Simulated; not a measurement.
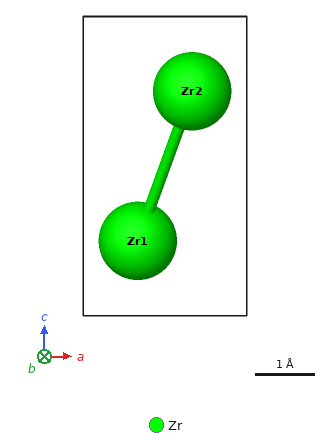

Fig. 1: The structure as given in the input (ball-and-stick view of the cell of the calculation, along the b axis; atoms are numbered from 1 in the order of the input). Near neighbours in the crystal (not all of them lie inside the picture): Zr has 12 Zr at 3.18 to 3.24 Å.

## Field-gradient calculation, with input and output: Zr

- system: Zr (P6₃/mmc, 2 atoms in the cell)
- method: DFT r2SCAN, scalar-relativistic, plane waves, PAW, no spin polarisation

The structure derives from an entry of the Crystallography Open Database. Figures and captions count atoms from 1; the log counts them from 0 in places.

### Input
```yaml
crystal:
  lattice:
    - [3.2447353413, 0.0, 0.0]
    - [-1.6223676706, 2.8100232341, 0.0]
    - [0.0, 0.0, 5.1514646926]
  atoms:
    - { symbol: Zr, position: [0.3333333333, 0.6666666667, 0.25] }
    - { symbol: Zr, position: [0.6666666667, 0.3333333333, 0.75] }
basis:
  ecutwfc: 500
  ecutrho_ratio: 4
kpoints:
  mp_grid: { grid: [16, 16, 10] }
hamiltonian:
  xc: r2scan
scf:
  occupations: { method: gaussian, width: 0.05 }
output:
  forces: true
  stress: true
  eigenvalues: true
  efg: { contact_densities: true, quadrupole_moments_barn: { Zr: -0.176 } }
```

Hardware: 1 thread of Intel Xeon (Granite Rapids), 32 GiB of memory available, shared host.

Command:
```bash
dft run input.yaml --threads 1 --pin off --max-ram 2560MiB --backend cpu --events-out ev --progress --plain --runs-dir out
```

### What the program printed
```
Zr: output.efg is read without spin–orbit coupling, which moves field gradients at and beside such atoms by some per cent and up to a factor of two; PAW files take it under magnetization.noncollinear and magnetization.spin_orbit
Engine: dft, x86_64-unknown-linux-gnu
Pseudopotentials: kind: paw
Pseudopotential: Zr, paw, valence charge 12, recommended cutoff 500 eV (meta_gga), Zr.paw
Functional definition: r2SCAN
  parameter k0 = 0.174
  parameter k1 = 0.065
  parameter a1 = 4.9479
  exchange = r2scan_x(k0 = k0, k1 = k1, a1 = a1)
  correlation = r2scan_c
Crystal: 2 atoms, lattice volume = 46.970 Å³
Basis set: ecut = 500 eV, 1177 PW (Γ), exchange–correlation on 96×96×160 points (64 copies of the dense FFT grid, shifted against one another)
Bands: 16, of which v1, the nominal top of the filled ones, is band 12 counted from 1 (11 counted from 0)
Symmetry: 24 space group operations
Space group: P63/mmc (ITA 194), of the structure as read, at distance tolerance 3.6e-5 Å
k-points: 180 of 2560
Non-local potential: Zr, projectors of the file, l = 0: 3, l = 1: 2, l = 2: 2, l = 3: 2
PAW form: soft (Blöchl's): semilocal exchange-correlation on the pseudo side does not see the compensation charge
PAW frozen core: Zr, regenerated for the run's functional (the file was generated under x = pbe(κ = 0.804, μ = 0.2195149727645171), c = pbe(β = 0.06672455060314922))
PAW one-centre angular grid: Zr, 590 points (default); XC on 160 Gauss nodes
Initial density: superposition of atomic densities (neutral atoms: chi_scale 0, normalization atom), corrected by the library's trained network
Initial wavefunctions: pseudopotential atomic-orbital guess
Functional: x = r2scan, c = r2scan; τ floored in thin density (d = 2e-4 eV/Å³)
SCF iter   1: F=—  HF=-8389.987974 eV  |F-HF|=—  |Δ(HF+E_count)|=         —  Δρ=7.35e-3  dr2=1.96e-2  dr2_τ=9.90e-3  ethr=1.77e-3  ⟨swp⟩=4.9  Hψ=12340  notcnv=0
preconditioner: auto → Kerker (q_TF=auto, 2.439 Å⁻¹)  [metal: Δε(μ)=0.037 eV  Ē_g=3.380 eV  σ=0.050 eV  W_gap=0.40  n_scr=10 (ndim 8)  ℏωp=15.3 eV  f_vac=0.000  D(μ)=1.18/eV (n_scr^D=2)]
SCF iter   2: F=—  HF=-8390.046627 eV  |F-HF|=—  |Δ(HF+E_count)|=   5.87e-2  Δρ=4.90e-3  dr2=8.50e-3  dr2_τ=4.21e-4  ethr=8.16e-5  ⟨swp⟩=2.0  Hψ=7172  notcnv=0  defer=21
preconditioner: auto → none  [insulator: Δε(μ)=0.055 eV  Ē_g=3.370 eV  σ=0.050 eV  W_gap=0.54  n_scr=10 (ndim 8)  ℏωp=15.3 eV  f_vac=0.000  D(μ)=1.13/eV (n_scr^D=2)  ε∞_Penn≈21.7]
SCF iter   3: F=—  HF=-8390.047799 eV  |F-HF|=—  |Δ(HF+E_count)|=   1.17e-3  Δρ=4.84e-4  dr2=8.25e-5  dr2_τ=2.84e-5  ethr=3.54e-5  ⟨swp⟩=2.0  Hψ=5302  notcnv=0  defer=21
SCF iter   4: F=—  HF=-8390.047949 eV  |F-HF|=—  |Δ(HF+E_count)|=   1.50e-4  Δρ=1.32e-4  dr2=3.94e-6  dr2_τ=7.22e-7  ethr=3.44e-7  ⟨swp⟩=2.7  Hψ=4934  notcnv=0  defer=21
SCF iter   5: F=—  HF=-8390.047958 eV  |F-HF|=—  |Δ(HF+E_count)|=   8.93e-6  Δρ=3.64e-5  dr2=2.81e-7  dr2_τ=2.40e-8  ethr=1.64e-8  ⟨swp⟩=2.0  Hψ=4910  notcnv=0  defer=21
SCF iter   6: F=-8390.047958 eV  HF=-8390.047958 eV  |F-HF|=1.13e-8  |Δ(HF+E_count)|=   3.54e-7  Δρ=7.90e-6  dr2=1.99e-8  dr2_τ=6.63e-10  ethr=4.17e-10  ⟨swp⟩=4.6  Hψ=10790  notcnv=0
SCF 1 converged in 6 iterations: F = -8390.047958 eV  dr2 = 1.99e-8
  greatest PAW one-centre occupation: 0.989 electrons in one spin orbital (limit 2), on the Zr atom at site 1 (counted from 0), in its partial waves of l = 0
SCF converged after 6 iterations
Free energy (F): -8390.047958 eV
Harris-Foulkes:  -8390.047958 eV  (|F-HF|=1.13e-8)
Internal energy: -8390.046533 eV  (E = F + TS)
E sigma→0 (E₀):  -8390.047245 eV
Entropy (-TS):   -0.001425 eV (-0.713 meV/atom)
Fermi energy:    13.926575 eV
--- Per-component energies (eV) ---
  E_band       = -216.289250
  E_kinetic    = 663.073467
  E_local      = -1257.351741  (includes V_loc(G=0)·N_el)
  E_nonlocal   = 159.900829
  E_hartree    = 387.900545
  E_xc         = -310.205542
  E_vxc        = -420.424321  (∫ρ·V_xc dr)
  E_paw        = -5942.032752  (= ΣΔE_a)
  E_vpaw       = -162.081037  (= ΣTr[D̂ρ^β])
  E_aug_tail   = 0.000017  (compensation charges beyond the density's cutoff)
  E_vtau       = 24.790607  (kinetic-family band-sum trace: ∫τ·v_τ [+ j·A + Jᵃ·Aᵃ] dr)
  E_ewald      = -2091.001871
  E_core_change = -0.329483  (= ΣΔE_core)
  E_smearing   = -0.001425  (= −TS)
  E_closure    = -0.000000  (closes the sum)
  Σ components = -8390.047958   (vs F -8390.047958, Δ=0.00e0)
--- Forces (eV/Å), atoms counted from 1 ---
  atom   1  Zr    -0.00000000     0.00000000     0.00000000
  atom   2  Zr     0.00000000    -0.00000000     0.00000000
  max |Σ_I F_I| component: 0.00e0 eV/Å
--- Stress (GPa, compression-positive) ---
       -0.016039      -0.000000       0.000000
       -0.000000      -0.016039       0.000000
        0.000000       0.000000       0.077118
  P = ⅓ Tr σ = 0.0150 GPa (0.150 kbar)
--- PAW observables at the nuclei: V_zz in 10²¹ V/m², potentials from the cell's mean, atoms counted from 1 ---
  atom   1  Zr V_zz =    +4.493476   η = 0.0000   by run symmetry: allowed   C_q = -19.1227 MHz
            electrostatic potential = -5927.427996 V   contact ρ = 490176.666447 e/Å³
  atom   2  Zr V_zz =    +4.493476   η = 0.0000   by run symmetry: allowed   C_q = -19.1227 MHz
            electrostatic potential = -5927.427996 V   contact ρ = 490176.666447 e/Å³
--- Band table (eV; the first three rows and the last of 180) ---
  k-point 0: bands = ["-36.6569", "-36.4937", "-14.5073", "-13.6094", "-13.6094", "-13.4701", "-13.4656", "-13.4656", "7.9279", "10.7383", "14.8785", "14.8785", "14.9456", "15.0703", "15.6231", "15.6231"]
  k-point 1: bands = ["-36.6530", "-36.4978", "-14.4835", "-13.6059", "-13.6059", "-13.4974", "-13.4692", "-13.4692", "8.0157", "10.7320", "14.7886", "14.8309", "14.8309", "14.9962", "15.5540", "15.5540"]
  k-point 2: bands = ["-36.6416", "-36.5095", "-14.4142", "-13.5958", "-13.5958", "-13.5758", "-13.4795", "-13.4795", "8.2718", "10.6882", "14.4182", "14.7426", "14.7426", "14.7897", "15.3776", "15.3776"]
  k-point 179: bands = ["-36.4782", "-36.4782", "-14.2731", "-14.2731", "-14.0044", "-14.0044", "-13.6298", "-13.6298", "12.2475", "12.2475", "12.7664", "12.7664", "13.7649", "13.7649", "16.1430", "16.1430"]
```

### Summary

- outcome: converged
- space group (tolerance 0.01 Å): P6₃/mmc (194)
- electrons treated: 24
- free energy: −8390.0480 eV
- Fermi energy: 13.927 eV
- gap on the k-point mesh: none (metallic)
- pressure: 0.02 GPa
- field gradient V_zz (10²¹ V/m²): Zr 4.49, Zr 4.49
- largest force (length of the vector): under 0.001 eV/Å
- wall time: 7.4 s
- peak memory: 0.59 GiB

Warnings of the run: the field gradients leave out spin–orbit coupling.
